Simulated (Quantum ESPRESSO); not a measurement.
The system is BaF2 (Frankdicksonite), space group Fm-3m.

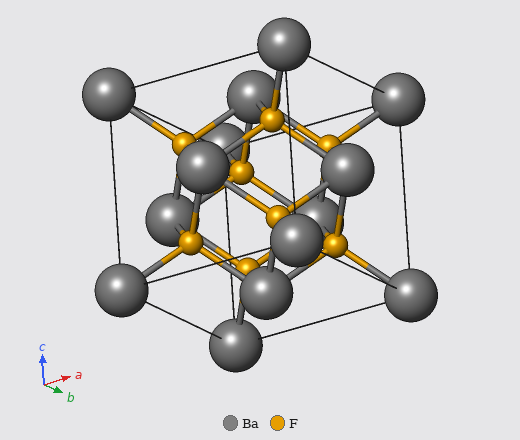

The structure (barium grey, fluorine orange). Some periodic images of atoms are drawn too.

```
Ba F
1.0
    -3.02999    0.00000    3.02999
     0.00000    3.02999    3.02999
    -3.02999    3.02999    0.00000
Ba F
1 2
Direct
  0.00000 0.00000 0.00000
  0.75000 0.75000 0.75000
  0.25000 0.25000 0.25000
```

Computed with Quantum ESPRESSO 7.5: DFT LDA, scalar-relativistic, plane waves, PseudoDojo norm-conserving pseudopotentials. Run with cutoff 92 Ry, 8×8×8 k-mesh, fixed occupations, acoustic sum rule “simple”.

Degenerate modes summed, no LO-TO term.

Give the infrared spectrum at this level of theory.

3 atoms give 6 optical modes at Γ; symmetry groups them and decides which can show, and 1 distinct line is stronger than 1 % of the strongest. The crystal has an inversion centre, so only odd (u) modes absorb infrared light. The infrared spectrum is led by the line at 202 cm⁻¹ (T1u).

Infrared lines, with heights relative to the strongest:

```tsv
position (cm⁻¹)	lines merged	label	IR intensity, relative
202	3	T1u	100
259	3	T2g	0.0
```

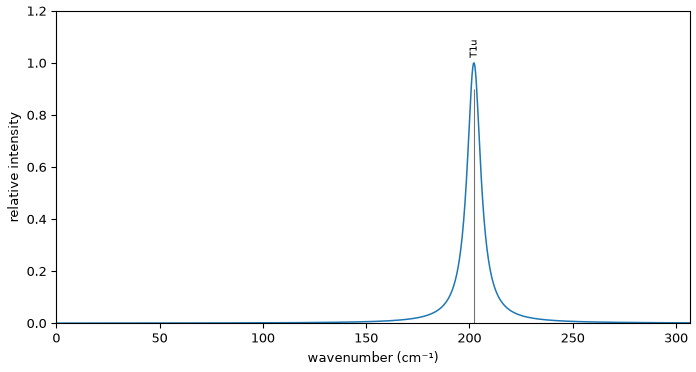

The infrared spectrum, broadened with Lorentzians of width 8 cm⁻¹; bars mark the lines.

Wall times in the study that this comes from, which may hold more runs than are used here (LDA, BaF2, 3 atoms, k-mesh 8×8×8, cutoff 92 Ry), on shared hosts:

| program | run | hardware | wall time |
| --- | --- | --- | --- |
| Quantum ESPRESSO's pw.x | SCF | 4 MPI ranks of Arm Neoverse V1 | 16 s |
| Quantum ESPRESSO's ph.x | phonons by linear response | 4 MPI ranks of Arm Neoverse V1 | 6.5 min |
| Quantum ESPRESSO's dynmat.x | zone-centre modes, IR and Raman | 1 thread of Arm Neoverse V1 | 0.46 s |

Each time is that of one step. Some steps read the files of earlier runs, which need not all be listed here.

[Host names and launcher messages were left out of these logs when they were recorded.]

[Logs are printed without paths, hosts, clocks, repeated set-up lines and the standing remarks that a program may print on its own settings, such as how far it seeks lower states.]

[Hosts, paths, dates, database ids (printed as entryN), source tags and the programs' standing remarks are cut or masked in the printed files.]
